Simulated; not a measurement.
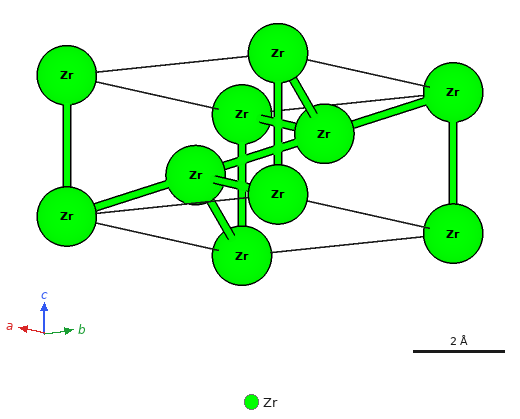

*The structure (ball-and-stick view of the cell 3 times as large as that of the calculation, set on its symmetry axes, seen at an oblique angle).*

Near neighbours in the crystal (not all of them lie inside the picture): Zr has 8 Zr at 3.09 to 3.26 Å.

**Run report: Zr, single-point calculation**

Zr (1 atom in the cell), computed with DFT, PBE, plane waves, PAW, no spin polarisation.

The structure derives from an entry of the Crystallography Open Database.

The input
```yaml
crystal:
  lattice:
    - [-1.7376, 1.81, 1.81]
    - [1.81, -1.7376, 1.81]
    - [1.81, 1.81, -1.7376]
  atoms:
    - { symbol: Zr, position: [0.0, 0.0, 0.0] }
kpoints:
  mp_grid: { grid: [16, 16, 16] }
scf:
  occupations: { method: fermi_dirac, width: 0.03 }
  mixing: { algorithm: msr1, beta: 0.1 }
hamiltonian:
  xc: pbe
  pseudopotentials: { kind: paw }
output:
  forces: true
  stress: true
  eigenvalues: true
  efg: { contact_densities: true }
  write_density: true
  write_potential: true
  elf: true
  volumetric_format: npy
```

Run on 1 thread of Arm Neoverse V1, 24 GiB of memory available, shared host.

Command:
```bash
dft run input.yaml --threads 1 --pin off --max-ram 2048MiB --backend cpu --events-out ev --progress --plain --runs-dir out
```

Log
```
Zr: output.efg is read without spin–orbit coupling, which moves field gradients at and beside such atoms by some per cent and up to a factor of two; PAW files take it under magnetization.noncollinear and magnetization.spin_orbit
Engine: dft, aarch64-unknown-linux-gnu
Pseudopotentials: kind: paw
Pseudopotential: Zr, paw, valence charge 12, recommended cutoff 420 eV (normal), Zr.paw
Functional definition: PBE
  parameter kappa = 0.804
  parameter beta = 0.06672455060314922
  exchange = pbe_x(kappa = kappa, mu = beta*pi^2/3)
  correlation = pbe_c(beta = beta)
Crystal: 1 atoms, lattice volume = 23.691 Å³
Basis set: ecut = 420 eV, 459 PW (Γ), exchange–correlation on 48×48×48 points (8 copies of the dense FFT grid, shifted against one another)
Bands: 10, of which v1, the nominal top of the filled ones, is band 6 counted from 1 (5 counted from 0)
Symmetry: 12 space group operations
Space group: R-3m (ITA 166), of the structure as read, at distance tolerance 2.9e-5 Å
k-points: 417 of 4096
Non-local potential: Zr, projectors of the file, l = 0: 3, l = 1: 2, l = 2: 2, l = 3: 2
PAW form: soft (Blöchl's): semilocal exchange-correlation on the pseudo side does not see the compensation charge
PAW one-centre angular grid: Zr, 590 points (default); XC on 64 Gauss nodes
Initial density: superposition of atomic densities (neutral atoms: chi_scale 0, normalization atom), corrected by the library's trained network
Initial wavefunctions: pseudopotential atomic-orbital guess
Functional: x = pbe(κ = 0.804, μ = 0.2195149727645171), c = pbe(β = 0.06672455060314922)
SCF iter   1: F=—  HF=-4183.734653 eV  |F-HF|=—  |Δ(HF+E_count)|=         —  Δρ=2.40e-3  dr2=1.21e-3  ethr=1.77e-3  ⟨swp⟩=5.1  Hψ=23617  notcnv=0
preconditioner: auto → none  [metal: Δε(μ)=0.003 eV  Ē_g=4.822 eV  σ=0.030 eV  W_gap=0.02  n_scr=6 (ndim 8)  ℏωp=15.3 eV  f_vac=0.000  D(μ)=2.09/eV (n_scr^D=18)  sad-step TF]
SCF iter   2: F=—  HF=-4183.734125 eV  |F-HF|=—  |Δ(HF+E_count)|=   5.28e-4  Δρ=2.03e-3  dr2=8.84e-4  ethr=1.01e-5  ⟨swp⟩=1.5  Hψ=7879  notcnv=0
SCF iter   3: F=—  HF=-4183.734031 eV  |F-HF|=—  |Δ(HF+E_count)|=   9.42e-5  Δρ=1.05e-3  dr2=1.97e-4  ethr=7.37e-6  ⟨swp⟩=1.8  Hψ=4877  notcnv=0
SCF iter   4: F=—  HF=-4183.734007 eV  |F-HF|=—  |Δ(HF+E_count)|=   2.37e-5  Δρ=6.45e-4  dr2=6.15e-5  ethr=1.64e-6  ⟨swp⟩=1.0  Hψ=4170  notcnv=0
SCF iter   5: F=—  HF=-4183.733994 eV  |F-HF|=—  |Δ(HF+E_count)|=   1.28e-5  Δρ=1.82e-4  dr2=3.85e-6  ethr=5.12e-7  ⟨swp⟩=1.0  Hψ=4173  notcnv=0
SCF iter   6: F=—  HF=-4183.733994 eV  |F-HF|=—  |Δ(HF+E_count)|=   1.80e-7  Δρ=4.85e-5  dr2=2.85e-7  ethr=3.20e-8  ⟨swp⟩=1.0  Hψ=4210  notcnv=0
SCF iter   7: F=-4183.733994 eV  HF=-4183.733994 eV  |F-HF|=1.03e-9  |Δ(HF+E_count)|=   2.44e-8  Δρ=5.48e-6  dr2=3.21e-9  ethr=8.33e-10  ⟨swp⟩=7.0  Hψ=19650  notcnv=0
SCF 1 converged in 7 iterations: F = -4183.733994 eV  dr2 = 3.21e-9
  greatest PAW one-centre occupation: 0.996 electrons in one spin orbital (limit 2), on the Zr atom at site 0 (counted from 0), in its partial waves of l = 0
```

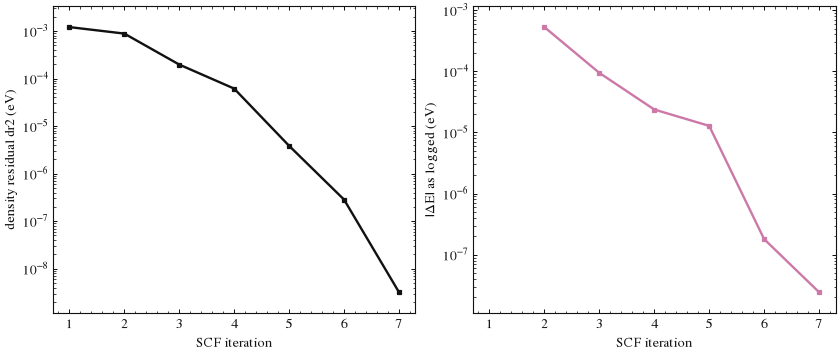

*Convergence of the self-consistent field: density residual dr2 and size of the energy change against the SCF iteration.*

The residual falls at every step.

```
SCF converged after 7 iterations
Free energy (F): -4183.733994 eV
Harris-Foulkes:  -4183.733994 eV  (|F-HF|=1.03e-9)
Internal energy: -4183.727899 eV  (E = F + TS)
E sigma→0 (E₀):  -4183.730946 eV
Entropy (-TS):   -0.006096 eV (-6.096 meV/atom)
Fermi energy:    13.438436 eV
--- Per-component energies (eV) ---
  E_band       = -99.889042
  E_kinetic    = 332.288035
  E_local      = -636.419881  (includes V_loc(G=0)·N_el)
  E_nonlocal   = 80.840186
  E_hartree    = 197.182486
  E_xc         = -161.190202
  E_vxc        = -190.319550  (∫ρ·V_xc dr)
  E_paw        = -2954.199077  (= ΣΔE_a)
  E_vpaw       = -80.643058  (= ΣTr[D̂ρ^β])
  E_aug_tail   = 0.000025  (compensation charges beyond the density's cutoff)
  E_ewald      = -1042.229469
  E_smearing   = -0.006096  (= −TS)
  E_closure    = 0.000000  (closes the sum)
  Σ components = -4183.733994   (vs F -4183.733994, Δ=0.00e0)
--- Forces (eV/Å), atoms counted from 1 ---
  atom   1  Zr     0.00000000     0.00000000     0.00000000
  max |Σ_I F_I| component: 0.00e0 eV/Å
--- Stress (GPa, compression-positive) ---
       -3.039738      -1.459403      -1.459403
       -1.459403      -3.039738      -1.459403
       -1.459403      -1.459403      -3.039738
  P = ⅓ Tr σ = -3.0397 GPa (-30.397 kbar)
--- PAW observables at the nuclei: V_zz in 10²¹ V/m², potentials from the cell's mean, atoms counted from 1 ---
  atom   1  Zr V_zz =    -3.145287   η = 0.0000   by run symmetry: allowed
            electrostatic potential = -5927.881329 V   contact ρ = 490534.203342 e/Å³
--- Band table (eV; the first three rows and the last of 417) ---
  k-point 0: bands = ["-35.0785", "-12.6787", "-12.5844", "-12.5844", "8.1158", "14.2564", "14.2564", "15.0555", "17.0461", "17.0461"]
  k-point 1: bands = ["-35.0737", "-12.7024", "-12.6056", "-12.5849", "8.2413", "14.1860", "14.2643", "15.1143", "16.9509", "17.0474"]
  k-point 2: bands = ["-35.0601", "-12.7857", "-12.6488", "-12.5862", "8.6017", "13.9922", "14.1985", "15.3567", "16.7795", "17.0629"]
  k-point 416: bands = ["-34.8307", "-13.3042", "-13.3042", "-13.1524", "10.9828", "10.9828", "18.3409", "19.2519", "19.2519", "20.4385"]
```

File rho_z.tsv
```
# z_ang	rho[e/angstrom^3]
# format = dft-planar-average/11
# lattice	-1.737600000	1.810000000	1.810000000
# lattice	1.810000000	-1.737600000	1.810000000
# lattice	1.810000000	1.810000000	-1.737600000
# sites	1
# site	40	0.000000000	0.000000000	0.000000000
0.000000	9.499776e-1
0.128907	9.387513e-1
0.257815	8.995525e-1
0.386722	8.229098e-1
0.515629	7.089547e-1
0.644537	5.734040e-1
0.773444	4.406647e-1
0.902352	3.311934e-1
1.031259	2.537082e-1
1.160166	2.058643e-1
1.289074	1.796426e-1
1.417981	1.670213e-1
1.546888	1.632652e-1
1.675796	1.670213e-1
1.804703	1.796426e-1
1.933610	2.058643e-1
2.062518	2.537082e-1
2.191425	3.311934e-1
2.320332	4.406647e-1
2.449240	5.734040e-1
2.578147	7.089547e-1
2.707055	8.229098e-1
2.835962	8.995525e-1
2.964869	9.387513e-1
```

File v_z.tsv
```
# z_ang	v_es[eV]	v_tot[eV]
# format = dft-planar-average/11
# xc	pbe
# density_cutoff_ev	1680
# datasets	Zr=:simpson_from_first_knot:soft
# lattice	-1.737600000	1.810000000	1.810000000
# lattice	1.810000000	-1.737600000	1.810000000
# lattice	1.810000000	1.810000000	-1.737600000
# sites	1
# site	40	0.000000000	0.000000000	0.000000000
0.000000	-4.172214e0	-1.744426e1
0.128907	-3.794466e0	-1.699833e1
0.257815	-2.694520e0	-1.569008e1
0.386722	-9.622728e-1	-1.360276e1
0.515629	1.262165e0	-1.088586e1
0.644537	3.784307e0	-7.769804e0
0.773444	6.350316e0	-4.560386e0
0.902352	8.684599e0	-1.598574e0
1.031259	1.056180e1	8.226591e-1
1.160166	1.192349e1	2.596540e0
1.289074	1.284305e1	3.765789e0
1.417981	1.337626e1	4.395360e0
1.546888	1.355154e1	4.585983e0
1.675796	1.337626e1	4.395360e0
1.804703	1.284305e1	3.765789e0
1.933610	1.192349e1	2.596540e0
2.062518	1.056180e1	8.226591e-1
2.191425	8.684599e0	-1.598574e0
2.320332	6.350316e0	-4.560386e0
2.449240	3.784307e0	-7.769804e0
2.578147	1.262165e0	-1.088586e1
2.707055	-9.622728e-1	-1.360276e1
2.835962	-2.694520e0	-1.569008e1
2.964869	-3.794466e0	-1.699833e1
```

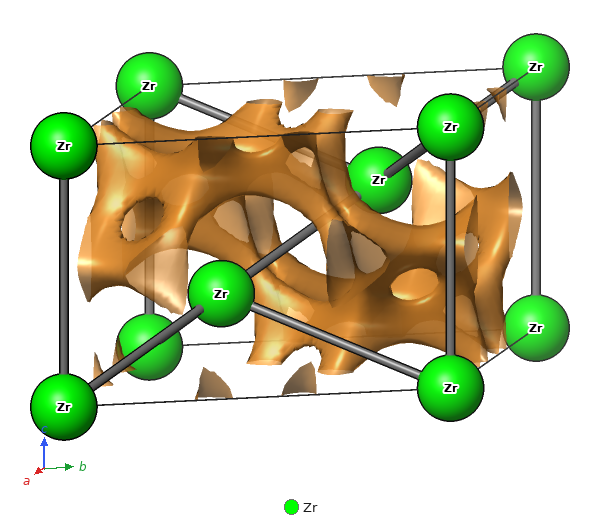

*Isosurface of the ELF at 0.45 (orange), seen slightly off an axis. Core shells and regions of very low density are left out. Sticks mark near contacts. The outline is the cell set on symmetry axes.*

Along the contacts the grid gives the following. Zr–Zr (3.09 Å): the ELF is about 0.20 at the midpoint; no localised pair between them. Zr–Zr (3.26 Å): the ELF is about 0.20 at the midpoint (no localised pair between them). Core electrons are frozen (PAW), so the fields are smoothed inside the atomic spheres.

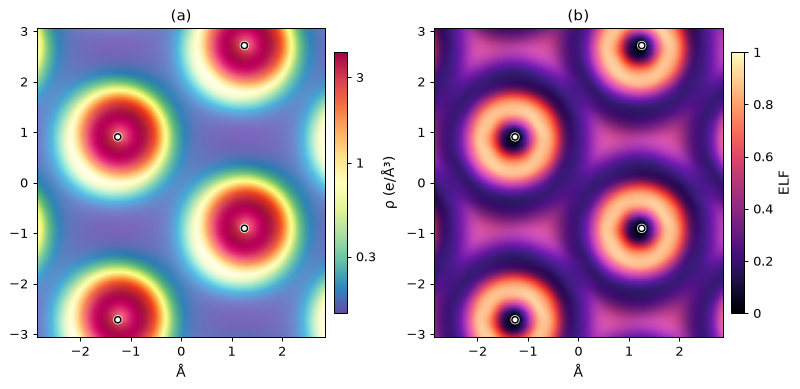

*(a) valence charge density (pseudo); (b) ELF on the (011̄) plane of the conventional cell. Circles mark the nuclei in the plane (Zr).*

The section cuts through Zr sites. Zr–Zr (3.09 Å): ρ at the midpoint is about 0.18 e/Å³; the ELF is about 0.20 at the midpoint; no shared electron pair. Away from the nuclei the density in this plane falls to 0.15 e/Å³ at its lowest. The strong features right at Zr lie inside the PAW spheres (semicore, d or f shells) and say nothing about bonding.

Key numbers

```json
{"quantity": "outcome", "value": "converged"}
{"quantity": "space group (tolerance 0.01 Å)", "value": "R-3m (166)"}
{"quantity": "electrons treated", "value": "12"}
{"quantity": "free energy", "value": "−4183.7340 eV"}
{"quantity": "Fermi energy", "value": "13.438 eV"}
{"quantity": "pressure", "value": "−3.04 GPa"}
{"quantity": "largest force (length of the vector)", "value": "under 0.001 eV/Å"}
{"quantity": "wall time", "value": "8.9 s"}
{"quantity": "peak memory", "value": "0.4 GiB"}
```

Notes

Settings chosen away from the usual ones: scf.mixing.algorithm = "msr1", scf.mixing.beta = 0.1. The program warns: the field gradients leave out spin–orbit coupling.
